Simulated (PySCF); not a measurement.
**Acetonitrile, trifluoro- (C2F3N): NMR shifts at several levels of theory**

How much do the NMR shifts of Acetonitrile, trifluoro- (C2F3N) (`N#CC(F)(F)F`) depend on the level of theory, and what does each level cost?

Programs: PySCF 2.14.0, with density-fitted response routines of our own. Each step states its level of theory. These are calculated values for one molecule in the gas phase, unless marked as measured. Atoms are numbered from 0 throughout.

**Experimental background.**

From M. E. Harding, PhD thesis, Mainz 2008 (Harding, Lenhart, Auer, Gauss, JCP 2008, 128, 244111), for the gas: 19F shielding of F3, F4, F5 251.7 ppm.

The results are compared with them further down.

## Step 1: The molecule as given

6 atoms, charge 0, multiplicity 1; geometry from: MMFF94s.

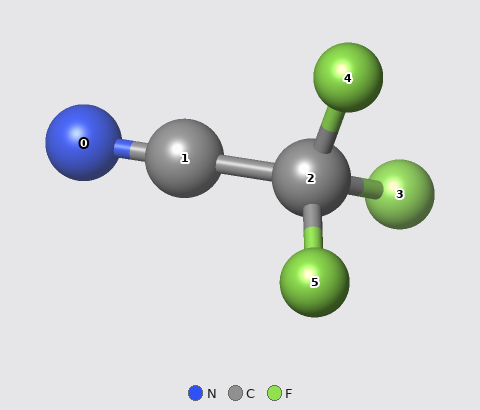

The starting geometry (nitrogen blue, carbon grey, fluorine green), atoms numbered.

## Step 2: Relaxing the molecule at PBE0-D3(BJ)/def2-SVP

Job settings and geometry (Å):

```
{"job": {"xc": "PBE0", "basis": "def2-SVP", "d3": "d3bj", "grid": 1, "kind": "geom"}, "charge": 0, "multiplicity": 1}
N      2.195186     0.023178     0.023695
C      1.030422     0.010879     0.011122
C     -0.435210    -0.004595    -0.004697
F     -0.911261    -1.009882    -0.780149
F     -0.941876    -0.176824     1.241168
F     -0.937261     1.157245    -0.491139
```

The log of the run:

```text
step   0  E = -429.69775166  max force = 0.048512
step   1  E = -429.68906211  max force = 0.056643
step   2  E = -429.69741032  max force = 0.040177
step   3  E = -429.70093663  max force = 0.010356
step   4  E = -429.70115478  max force = 0.002774
step   5  E = -429.70124194  max force = 0.002239
step   6  E = -429.70126987  max force = 0.001966
step   7  E = -429.70128446  max force = 0.000374
optimisation converged
```

It took 13 s on 1 thread, shared host.

The steps of the relaxation: (the energy doesn't fall at every step)

| step | energy from step 0 (eV) | largest force component (eV/Å) |
| --- | --- | --- |
| 0 | 0.0000 | 2.4946 |
| 1 | 0.2365 | 2.9127 |
| 2 | 0.0093 | 2.0660 |
| 3 | -0.0867 | 0.5325 |
| 4 | -0.0926 | 0.1426 |
| 5 | -0.0950 | 0.1151 |
| 6 | -0.0957 | 0.1011 |
| 7 | -0.0961 | 0.0192 |

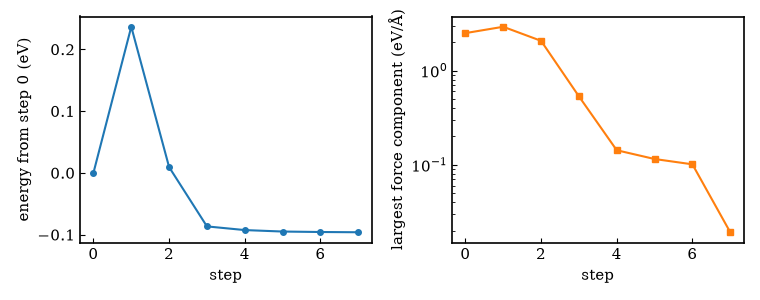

Energy and largest force along the relaxation.

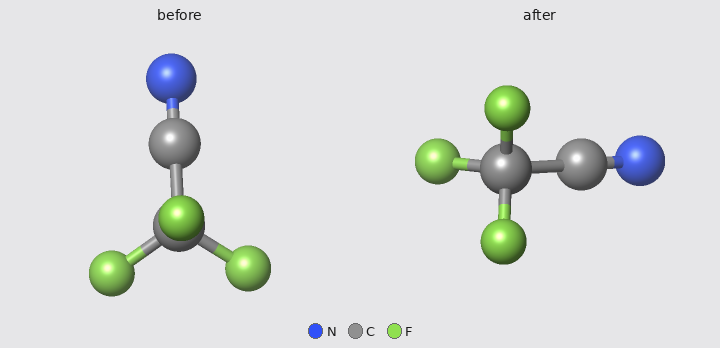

The geometry before (left) and after (right).

Distances of close pairs at the start and the end, largest changes first:

| bond | before (Å) | after (Å) | change (Å) |
| --- | --- | --- | --- |
| C2–F5 | 1.356 | 1.323 | -0.033 |
| C2–F4 | 1.356 | 1.323 | -0.033 |
| C2–F3 | 1.356 | 1.324 | -0.032 |
| C1–C2 | 1.466 | 1.486 | +0.020 |
| N0–C1 | 1.165 | 1.154 | -0.011 |

The next job starts from the end point, and lists it.

| at the end point | value |
| --- | --- |
| point group (found at 0.08 Å tolerance) | C3v |
| rotational constants (GHz, main isotopes) | 5.733, 2.956, 2.956 |
| dipole moment (D) | 1.33 |

## Step 3: Nuclear shieldings: WP04/pcSseg-2

Job settings and geometry (Å):

```
{"job": {"kind": "nmr", "xc": "WP04", "basis": "pcSseg-2", "pop": false}, "charge": 0, "multiplicity": 1}
N      0.608257    -1.649484    -1.286550
C      0.285966    -0.776024    -0.605151
C     -0.128627     0.349294     0.272476
F     -1.449495     0.427312     0.315646
F      0.330501     0.159781     1.499086
F      0.353396     1.489110    -0.195516
```

Method: GIAO WP04/pcSseg-2 NMR shielding, non-relativistic, gas phase.

The log of the run:

```text
coarse grid: 6496 points
cycle   1  E = -438.1766235350  dE =  1.156e+00  |g| = 1.448e+00  |ddm| = 1.847e+00
cycle   2  E = -437.0232011196  dE =  1.153e+00  |g| = 2.930e+00  |ddm| = 1.744e+00
cycle   3  E = -438.4157650550  dE = -1.393e+00  |g| = 6.150e-01  |ddm| = 1.453e+00
cycle   4  E = -438.4873769598  dE = -7.161e-02  |g| = 1.924e-01  |ddm| = 3.587e-01
cycle   5  E = -438.4948158042  dE = -7.439e-03  |g| = 3.332e-02  |ddm| = 1.177e-01
cycle   6  E = -438.4950418196  dE = -2.260e-04  |g| = 3.838e-03  |ddm| = 2.975e-02
cycle   7  E = -438.4950442658  dE = -2.446e-06  |g| = 7.916e-04  |ddm| = 1.385e-03
final grid: 68224 points
cycle   8  E = -438.4906756392  dE = -9.001e-05  |g| = 4.085e-03  |ddm| = 3.417e-02
cycle   9  E = -438.4906660559  dE =  9.583e-06  |g| = 8.319e-03  |ddm| = 5.134e-03
cycle  10  E = -438.4906775693  dE = -1.151e-05  |g| = 2.098e-03  |ddm| = 3.909e-03
cycle  11  E = -438.4906784080  dE = -8.387e-07  |g| = 5.792e-04  |ddm| = 1.195e-03
cycle  12  E = -438.4906784714  dE = -6.347e-08  |g| = 1.005e-04  |ddm| = 3.117e-04
cycle  13  E = -438.4906784734  dE = -1.947e-09  |g| = 3.240e-05  |ddm| = 1.005e-04
cycle  14  E = -438.4906784735  dE = -1.410e-10  |g| = 7.128e-06  |ddm| = 1.396e-05
converged SCF energy = -438.4906784735

GIAO shielding tensors (ppm)
atom      isotropic    diamagn.    paramagn.     s11        s22        s33       span
  0 N      -55.359     326.648    -382.007   -227.417   -227.323    288.662    516.078
  1 C       60.897     264.705    -203.808    -55.458    -55.448    293.598    349.056
  2 C       50.460     239.872    -189.412     30.192     60.577     60.611     30.420
  3 F      238.225     470.862    -232.637    154.949    217.048    342.678    187.729
  4 F      238.434     470.852    -232.418    155.384    217.476    342.443    187.059
  5 F      238.512     470.855    -232.344    155.538    217.709    342.288    186.750
```

Run time: 13 s. Hardware: 1 thread, shared host.

The references, computed at this level on geometries of the same kind, shield at (ppm): 13C TMS 172.1, 19F CFCl3 177.3, 15N NH3 244.7. Their shielding less the atom's gives the shift. The references are single molecules in the gas phase, so shifts against H2O, NH3, PH3, H3PO4 or CFCl3 are not on the usual liquid scales and can be off by tens of ppm. Atoms listed in one row are averaged.

| atoms | environment | σ (ppm) | δ (ppm) | measured |
| --- | --- | --- | --- | --- |
| C2 | CF3 carbon | 50.5 | 121.6 | – |
| C1 | nitrile carbon | 60.9 | 111.2 | – |
| N0 | nitrile nitrogen | -55.4 | 300.1 | – |
| F3, F4, F5 | fluorine of a CF3 group | 238.4 | -61.1 | 251.7 (σ) |

Sources of the measured values: gas, 300 K; M. E. Harding, PhD thesis, Mainz 2008 (Harding, Lenhart, Auer, Gauss, JCP 2008, 128, 244111). (σ) marks an absolute shielding.

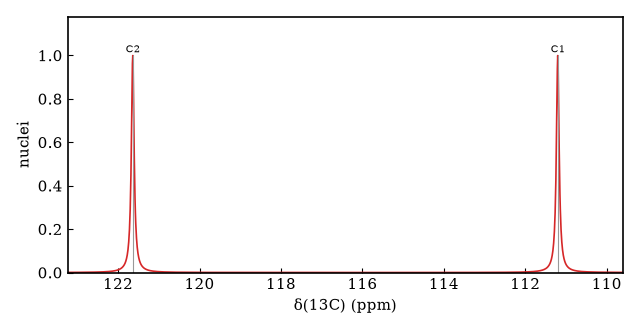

13C lines at the computed shifts, without couplings. Lines are broadened to a width of 0.08 ppm (Lorentzian).

## Step 4: Nuclear shieldings: B97-2/pcSseg-2

Settings changed since step 3:

```diff
@@ -1,2 +1,2 @@
-{"job": {"kind": "nmr", "xc": "WP04", "basis": "pcSseg-2", "pop": false}, "charge": 0, "multiplicity": 1}
+{"job": {"kind": "nmr", "xc": "B97-2", "basis": "pcSseg-2", "pop": false}, "charge": 0, "multiplicity": 1}
 N      0.608257    -1.649484    -1.286550
```

Method: GIAO B97-2/pcSseg-2 NMR shielding, non-relativistic, gas phase.

The log of the run:

```text
coarse grid: 6496 points
cycle   1  E = -430.3190773509  dE =  1.106e+00  |g| = 1.050e+00  |ddm| = 1.879e+00
cycle   2  E = -429.8072792662  dE =  5.118e-01  |g| = 1.995e+00  |ddm| = 1.239e+00
cycle   3  E = -430.4781670974  dE = -6.709e-01  |g| = 3.722e-01  |ddm| = 9.551e-01
cycle   4  E = -430.5052989857  dE = -2.713e-02  |g| = 8.185e-02  |ddm| = 2.077e-01
cycle   5  E = -430.5066680430  dE = -1.369e-03  |g| = 1.281e-02  |ddm| = 4.885e-02
cycle   6  E = -430.5066988662  dE = -3.082e-05  |g| = 2.000e-03  |ddm| = 1.009e-02
cycle   7  E = -430.5066996035  dE = -7.373e-07  |g| = 3.823e-04  |ddm| = 1.321e-03
final grid: 68224 points
cycle   8  E = -430.4983056684  dE = -6.413e-05  |g| = 1.035e-02  |ddm| = 4.495e-02
cycle   9  E = -430.4982916763  dE =  1.399e-05  |g| = 1.402e-02  |ddm| = 8.658e-03
cycle  10  E = -430.4983188948  dE = -2.722e-05  |g| = 1.791e-03  |ddm| = 5.539e-03
cycle  11  E = -430.4983195092  dE = -6.144e-07  |g| = 5.654e-04  |ddm| = 1.022e-03
cycle  12  E = -430.4983195690  dE = -5.978e-08  |g| = 1.208e-04  |ddm| = 3.160e-04
cycle  13  E = -430.4983195718  dE = -2.845e-09  |g| = 1.975e-05  |ddm| = 7.118e-05
cycle  14  E = -430.4983195719  dE = -7.310e-11  |g| = 6.424e-06  |ddm| = 1.617e-05
converged SCF energy = -430.4983195719

GIAO shielding tensors (ppm)
atom      isotropic    diamagn.    paramagn.     s11        s22        s33       span
  0 N      -43.909     331.289    -375.198   -209.481   -209.392    287.146    496.627
  1 C       69.054     266.341    -197.287    -43.296    -43.285    293.743    337.039
  2 C       66.230     239.602    -173.371     46.289     76.188     76.214     29.925
  3 F      241.923     468.570    -226.647    163.621    225.305    336.842    173.221
  4 F      242.118     468.565    -226.447    164.028    225.714    336.611    172.583
  5 F      242.185     468.567    -226.382    164.173    225.922    336.461    172.287
```

Run time: 13 s. Hardware: 1 thread, shared host.

This run: δ C2 117.2, C1 114.4, N0 303.5, F3 -64.7 ppm (means over like atoms).

## Step 5: Nuclear shieldings: BHandHLYP/pcSseg-2

Settings changed since step 4:

```diff
@@ -1,2 +1,2 @@
-{"job": {"kind": "nmr", "xc": "B97-2", "basis": "pcSseg-2", "pop": false}, "charge": 0, "multiplicity": 1}
+{"job": {"kind": "nmr", "xc": "BHandHLYP", "basis": "pcSseg-2", "pop": false}, "charge": 0, "multiplicity": 1}
 N      0.608257    -1.649484    -1.286550
```

With the program's defaults for keys left out, this is: GIAO BHandHLYP/pcSseg-2 NMR shielding, non-relativistic, gas phase.

The log of the run:

```text
coarse grid: 6496 points
cycle   1  E = -430.2433939983  dE =  1.184e+00  |g| = 1.067e+00  |ddm| = 1.844e+00
cycle   2  E = -430.0509627908  dE =  1.924e-01  |g| = 1.522e+00  |ddm| = 1.094e+00
cycle   3  E = -430.4425178516  dE = -3.916e-01  |g| = 2.229e-01  |ddm| = 7.122e-01
cycle   4  E = -430.4514599350  dE = -8.942e-03  |g| = 7.569e-02  |ddm| = 1.363e-01
cycle   5  E = -430.4525912346  dE = -1.131e-03  |g| = 1.303e-02  |ddm| = 4.512e-02
cycle   6  E = -430.4526180576  dE = -2.682e-05  |g| = 1.860e-03  |ddm| = 6.939e-03
cycle   7  E = -430.4526190265  dE = -9.689e-07  |g| = 5.603e-04  |ddm| = 2.186e-03
final grid: 68224 points
cycle   8  E = -430.4504158663  dE = -2.101e-05  |g| = 2.054e-03  |ddm| = 1.367e-02
cycle   9  E = -430.4504158761  dE = -9.772e-09  |g| = 2.074e-03  |ddm| = 1.749e-03
cycle  10  E = -430.4504164675  dE = -5.914e-07  |g| = 3.533e-04  |ddm| = 8.893e-04
cycle  11  E = -430.4504164753  dE = -7.809e-09  |g| = 3.133e-04  |ddm| = 3.110e-04
cycle  12  E = -430.4504164947  dE = -1.942e-08  |g| = 2.810e-05  |ddm| = 1.572e-04
cycle  13  E = -430.4504164949  dE = -1.701e-10  |g| = 8.788e-06  |ddm| = 2.424e-05
converged SCF energy = -430.4504164949

GIAO shielding tensors (ppm)
atom      isotropic    diamagn.    paramagn.     s11        s22        s33       span
  0 N      -57.748     328.720    -386.468   -229.768   -229.669    286.192    515.960
  1 C       66.568     266.008    -199.440    -48.907    -48.894    297.504    346.411
  2 C       70.499     236.922    -166.423     53.147     79.161     79.189     26.042
  3 F      254.036     467.984    -213.948    173.683    237.537    350.889    177.206
  4 F      254.232     467.977    -213.745    174.086    237.937    350.672    176.587
  5 F      254.303     467.979    -213.676    174.239    238.144    350.527    176.288
```

It took 13 s on 1 thread, shared host.

This run: δ C1 117.7, C2 113.8, N0 317.5, F3 -52.2 ppm (means over like atoms).

## Step 6: Nuclear shieldings: CAM-B3LYP/pcSseg-2

Settings changed since step 5:

```diff
@@ -1,2 +1,2 @@
-{"job": {"kind": "nmr", "xc": "BHandHLYP", "basis": "pcSseg-2", "pop": false}, "charge": 0, "multiplicity": 1}
+{"job": {"kind": "nmr", "xc": "CAM-B3LYP", "basis": "pcSseg-2", "pop": false}, "charge": 0, "multiplicity": 1}
 N      0.608257    -1.649484    -1.286550
```

Level: GIAO CAM-B3LYP/pcSseg-2 NMR shielding, non-relativistic, gas phase.

The log of the run:

```text
coarse grid: 6496 points
cycle   1  E = -430.2966637747  dE =  1.168e+00  |g| = 1.119e+00  |ddm| = 1.832e+00
cycle   2  E = -430.0037749797  dE =  2.929e-01  |g| = 1.765e+00  |ddm| = 1.202e+00
cycle   3  E = -430.5136036159  dE = -5.098e-01  |g| = 2.216e-01  |ddm| = 7.828e-01
cycle   4  E = -430.5215835687  dE = -7.980e-03  |g| = 8.662e-02  |ddm| = 1.377e-01
cycle   5  E = -430.5230200722  dE = -1.437e-03  |g| = 1.498e-02  |ddm| = 4.775e-02
cycle   6  E = -430.5230529255  dE = -3.285e-05  |g| = 2.129e-03  |ddm| = 7.809e-03
cycle   7  E = -430.5230541402  dE = -1.215e-06  |g| = 5.339e-04  |ddm| = 2.542e-03
final grid: 68224 points
cycle   8  E = -430.5193780032  dE = -3.842e-05  |g| = 2.608e-03  |ddm| = 1.817e-02
cycle   9  E = -430.5193778102  dE =  1.930e-07  |g| = 2.915e-03  |ddm| = 2.165e-03
cycle  10  E = -430.5193789279  dE = -1.118e-06  |g| = 3.411e-04  |ddm| = 1.096e-03
cycle  11  E = -430.5193789271  dE =  7.421e-10  |g| = 3.509e-04  |ddm| = 3.161e-04
cycle  12  E = -430.5193789509  dE = -2.380e-08  |g| = 4.079e-05  |ddm| = 1.780e-04
cycle  13  E = -430.5193789513  dE = -3.563e-10  |g| = 1.037e-05  |ddm| = 3.470e-05
converged SCF energy = -430.5193789513

GIAO shielding tensors (ppm)
atom      isotropic    diamagn.    paramagn.     s11        s22        s33       span
  0 N      -54.210     328.967    -383.177   -224.463   -224.371    286.203    510.665
  1 C       64.068     265.266    -201.198    -51.764    -51.751    295.719    347.482
  2 C       62.013     237.474    -175.461     41.669     72.171     72.199     30.530
  3 F      239.701     468.325    -228.624    159.102    223.401    336.599    177.497
  4 F      239.897     468.317    -228.420    159.514    223.813    336.364    176.850
  5 F      239.967     468.319    -228.352    159.669    224.023    336.209    176.540
```

Wall time 16 s (1 thread, shared host).

This run: δ C2 120.5, C1 118.5, N0 316.0, F3 -53.8 ppm (means over like atoms).

## Step 7: Shielding tensors: wB97X-D/pcSseg-2

Settings changed since step 6:

```diff
@@ -1,2 +1,2 @@
-{"job": {"kind": "nmr", "xc": "CAM-B3LYP", "basis": "pcSseg-2", "pop": false}, "charge": 0, "multiplicity": 1}
+{"job": {"kind": "nmr", "xc": "wB97X-D", "basis": "pcSseg-2", "pop": false}, "charge": 0, "multiplicity": 1}
 N      0.608257    -1.649484    -1.286550
```

Level: GIAO wB97X-D/pcSseg-2 NMR shielding, non-relativistic, gas phase.

The log of the run:

```text
coarse grid: 6496 points
cycle   1  E = -430.2682922452  dE =  1.177e+00  |g| = 1.137e+00  |ddm| = 1.853e+00
cycle   2  E = -430.0540703428  dE =  2.142e-01  |g| = 1.643e+00  |ddm| = 1.160e+00
cycle   3  E = -430.4994517954  dE = -4.454e-01  |g| = 1.861e-01  |ddm| = 7.258e-01
cycle   4  E = -430.5050531928  dE = -5.601e-03  |g| = 7.775e-02  |ddm| = 1.189e-01
cycle   5  E = -430.5062102346  dE = -1.157e-03  |g| = 1.297e-02  |ddm| = 4.417e-02
cycle   6  E = -430.5062366446  dE = -2.641e-05  |g| = 2.224e-03  |ddm| = 7.731e-03
cycle   7  E = -430.5062380969  dE = -1.452e-06  |g| = 5.128e-04  |ddm| = 2.889e-03
final grid: 68224 points
cycle   8  E = -430.5078514395  dE = -1.686e-04  |g| = 1.091e-02  |ddm| = 4.388e-02
cycle   9  E = -430.5078486827  dE =  2.757e-06  |g| = 1.159e-02  |ddm| = 8.641e-03
cycle  10  E = -430.5078675345  dE = -1.885e-05  |g| = 1.911e-03  |ddm| = 4.853e-03
cycle  11  E = -430.5078681502  dE = -6.157e-07  |g| = 7.443e-04  |ddm| = 1.267e-03
cycle  12  E = -430.5078682563  dE = -1.061e-07  |g| = 2.076e-04  |ddm| = 4.071e-04
cycle  13  E = -430.5078682648  dE = -8.531e-09  |g| = 2.447e-05  |ddm| = 1.335e-04
cycle  14  E = -430.5078682651  dE = -3.090e-10  |g| = 7.283e-06  |ddm| = 4.881e-05
converged SCF energy = -430.5078682651

GIAO shielding tensors (ppm)
atom      isotropic    diamagn.    paramagn.     s11        s22        s33       span
  0 N      -52.281     329.924    -382.205   -221.960   -221.896    287.014    508.975
  1 C       66.077     265.668    -199.591    -48.579    -48.563    295.372    343.951
  2 C       65.347     238.911    -173.564     45.106     75.459     75.477     30.371
  3 F      243.592     467.488    -223.897    165.142    227.635    337.998    172.856
  4 F      243.786     467.484    -223.697    165.546    228.044    337.769    172.223
  5 F      243.835     467.489    -223.653    165.670    228.214    337.622    171.952
```

Run time: 15 s. Hardware: 1 thread, shared host.

In short: δ C2 119.1, C1 118.3, N0 312.3, F3 -57.3 ppm (means over like atoms).

## Step 8: Shielding tensors: LC-wPBE/pcSseg-2

Settings changed since step 7:

```diff
@@ -1,2 +1,2 @@
-{"job": {"kind": "nmr", "xc": "wB97X-D", "basis": "pcSseg-2", "pop": false}, "charge": 0, "multiplicity": 1}
+{"job": {"kind": "nmr", "xc": "LC-wPBE", "basis": "pcSseg-2", "pop": false}, "charge": 0, "multiplicity": 1}
 N      0.608257    -1.649484    -1.286550
```

Method: GIAO LC-wPBE/pcSseg-2 NMR shielding, non-relativistic, gas phase.

The log of the run:

```text
coarse grid: 6496 points
cycle   1  E = -430.1285082493  dE =  1.218e+00  |g| = 1.170e+00  |ddm| = 1.832e+00
cycle   2  E = -429.9977313973  dE =  1.308e-01  |g| = 1.553e+00  |ddm| = 1.131e+00
cycle   3  E = -430.3803044587  dE = -3.826e-01  |g| = 1.526e-01  |ddm| = 6.524e-01
cycle   4  E = -430.3837637437  dE = -3.459e-03  |g| = 7.344e-02  |ddm| = 1.020e-01
cycle   5  E = -430.3847796000  dE = -1.016e-03  |g| = 1.512e-02  |ddm| = 4.418e-02
cycle   6  E = -430.3848193690  dE = -3.977e-05  |g| = 2.507e-03  |ddm| = 9.673e-03
cycle   7  E = -430.3848217573  dE = -2.388e-06  |g| = 6.679e-04  |ddm| = 4.016e-03
final grid: 68224 points
cycle   8  E = -430.3876176756  dE = -1.395e-04  |g| = 1.008e-02  |ddm| = 3.858e-02
cycle   9  E = -430.3876179371  dE = -2.615e-07  |g| = 1.076e-02  |ddm| = 6.981e-03
cycle  10  E = -430.3876318715  dE = -1.393e-05  |g| = 3.308e-04  |ddm| = 3.278e-03
cycle  11  E = -430.3876319015  dE = -3.003e-08  |g| = 1.647e-04  |ddm| = 4.871e-04
cycle  12  E = -430.3876319074  dE = -5.834e-09  |g| = 5.613e-05  |ddm| = 1.241e-04
cycle  13  E = -430.3876319079  dE = -5.549e-10  |g| = 3.465e-05  |ddm| = 5.371e-05
cycle  14  E = -430.3876319082  dE = -2.792e-10  |g| = 5.230e-06  |ddm| = 2.453e-05
converged SCF energy = -430.3876319082

GIAO shielding tensors (ppm)
atom      isotropic    diamagn.    paramagn.     s11        s22        s33       span
  0 N      -51.323     330.087    -381.410   -221.187   -221.106    288.324    509.511
  1 C       65.256     265.480    -200.224    -50.318    -50.306    296.392    346.710
  2 C       65.799     239.560    -173.761     43.980     76.696     76.721     32.741
  3 F      246.877     467.528    -220.651    168.696    233.903    338.032    169.335
  4 F      247.065     467.522    -220.457    169.094    234.314    337.788    168.694
  5 F      247.135     467.521    -220.386    169.261    234.513    337.631    168.370
```

It took 20 s on 1 thread, shared host.

In short: δ C1 123.0, C2 122.5, N0 315.4, F3 -43.4 ppm (means over like atoms).

## Step 9: Comparing the runs: NMR shifts

Shifts (ppm), means over like atoms, with basis size and wall time:

| run | C2 | C1 | N0 | F3 | functions | time |
| --- | --- | --- | --- | --- | --- | --- |
| WP04/pcSseg-2 | 121.6 | 111.2 | 300.1 | -61.1 | 216 | 13 s |
| B97-2/pcSseg-2 | 117.2 | 114.4 | 303.5 | -64.7 | 216 | 13 s |
| BHandHLYP/pcSseg-2 | 113.8 | 117.7 | 317.5 | -52.2 | 216 | 13 s |
| CAM-B3LYP/pcSseg-2 | 120.5 | 118.5 | 316.0 | -53.8 | 216 | 16 s |
| wB97X-D/pcSseg-2 | 119.1 | 118.3 | 312.3 | -57.3 | 216 | 15 s |
| LC-wPBE/pcSseg-2 | 122.5 | 123.0 | 315.4 | -43.4 | 216 | 20 s |

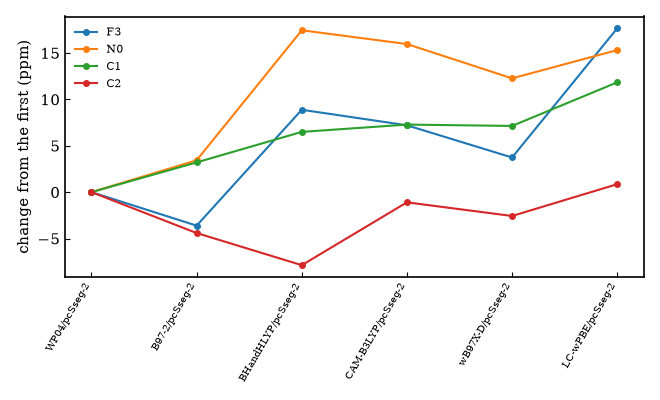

How the tabulated atoms move from run to run.

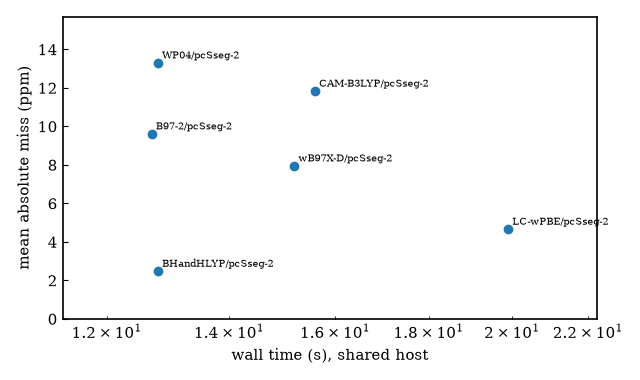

Cost against miss for the one measured 19F shielding.

## Step 10: Outcome

```
                                                                 quantity                  value
                                                              point group                    C3v
                                     rotational constants (main isotopes)   5.73, 2.96, 2.96 GHz
                                   13C shifts against TMS (WP04/pcSseg-2)       121.6, 111.2 ppm
                                   15N shifts against NH3 (WP04/pcSseg-2)              300.1 ppm
19F shifts against CFCl3 (WP04/pcSseg-2, means over atoms taken as alike)              -61.1 ppm
                                 measured, and computed on the same scale  F3 σ 251.7, 238.4 ppm
                                                 range of the shift of F3     -64.7 to -43.4 ppm
```

Single values in the summary come from the first run of each kind that ended normally (WP04/pcSseg-2), which need not be the best level. Over 7 steps the energy fell by 0.096 eV; of the close pairs, C2–F5 changed most, 1.356 to 1.323 Å. At WP04/pcSseg-2: The widest tensor belongs to N0: span 516 ppm, with a paramagnetic part of -382 ppm. The one measured 19F shielding is missed by -13.3 ppm (computed less measured, unscaled). Vibration and temperature are missing from the calculation, so part of the miss against the measured shifts is not the functional's. Across the 6 runs the shift of F3 (with its like atoms) moves most, between -64.7 (B97-2/pcSseg-2) and -43.4 ppm (LC-wPBE/pcSseg-2). Most of that comes from the computed reference, not from the atom's own shielding. For the one measured 19F shielding, BHandHLYP/pcSseg-2 misses least (2.5 ppm, 13 s) and WP04/pcSseg-2 most (13.3 ppm, 13 s); the quickest, B97-2/pcSseg-2, misses by 9.6 ppm in 13 s. One molecule ranks no method: errors cancel, and vibration and temperature are missing from all runs.
